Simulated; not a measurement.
## AlCo (Pm-3m): energy less the reference against strain, fitted and tested on a withheld row

System: AlCo (Pm-3m), 1 Al and 1 Co in the cell. From the study “AlCo (Pm-3m) under biaxial strain in the (111) plane”.

Method: DFT LDA, scalar-relativistic, plane waves, PAW; PAW set soft_1. Settings shared by all rows: cutoff 420 eV. The runs are without spin polarisation, although Co often carries a moment. The PAW files were made for PBE; the program adapts parts of them to the functional of the run, but their partial waves stay those of PBE, an approximation that was not tested in this session. Only the zone centre was solved, so an instability at another wavevector cannot show here.

Stress is positive in compression; energies are extrapolated to zero smearing, and E0 is that at rest; the edges not held and the atoms are relaxed in each cell; all runs use 16×16×16 k points and Methfessel-Paxton smearing of 0.2 eV.

The table, with one value held back:

```tsv
strain (%)	energy less the reference (meV/atom)
-4	55.59
-3	30.63
-2	13.31
-1	?
0	0.00
1	3.13
2	12.21
3	26.88
4	46.73
```

Q: Fit the rows given and predict the energy less the reference at strain = -1 %.

**Law.** Counted from rest, the energy starts with the square of the strain, and a cubic term holds the first anharmonic part. In symbols, E = c2 x² + c3 x³, x in %, with energy less the reference in meV/atom.

**Fit.** Least squares on 7 rows gives c2 = 3.1966 and c3 = -0.069246.

```tsv
strain (%)	computed	fit	computed − fit
-4	55.59	55.577	0.013
-3	30.63	30.639	-0.009
-2	13.31	13.340	-0.030
1	3.13	3.127	0.003
2	12.21	12.232	-0.022
3	26.88	26.900	-0.020
4	46.73	46.714	0.016
```

The cubic term is negative, so stretching costs less than compression of the same size.

**Prediction.** At strain = -1 % the law predicts 3.266 meV/atom. The computed value is 3.24 meV/atom, 0.026 below the prediction. The row lies between fitted rows, so this is an interpolation. The miss is 1.4 times the rms residual of the fit, 0.018.

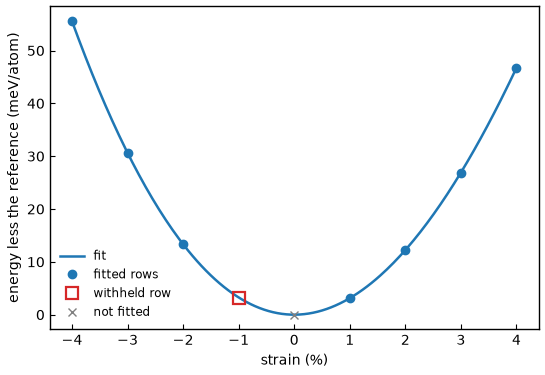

The rows, the fitted law and the withheld row.

Wall times in the study that this comes from, which may hold more runs than are used here (LDA, AlCo, 2 atoms, cutoff 420 eV), all on 4 threads of AMD EPYC (Zen 3), shared host:

| run | k-mesh | runs | wall time |
| --- | --- | --- | --- |
| cell relaxation | 14×14×14 | 1 | 10 s |
| cell relaxation | 16×16×16 | 9 | 14 to 46 s each |
| DFPT phonons | 16×16×16 | 9 | 34 s to 1.7 min each |

[Logs are printed without paths, hosts, clocks, repeated set-up lines and the standing remarks that a program may print on its own settings, such as how far it seeks lower states.]

[Hosts, paths, dates, database ids (printed as entryN), source tags and the programs' standing remarks are cut or masked in the printed files.]
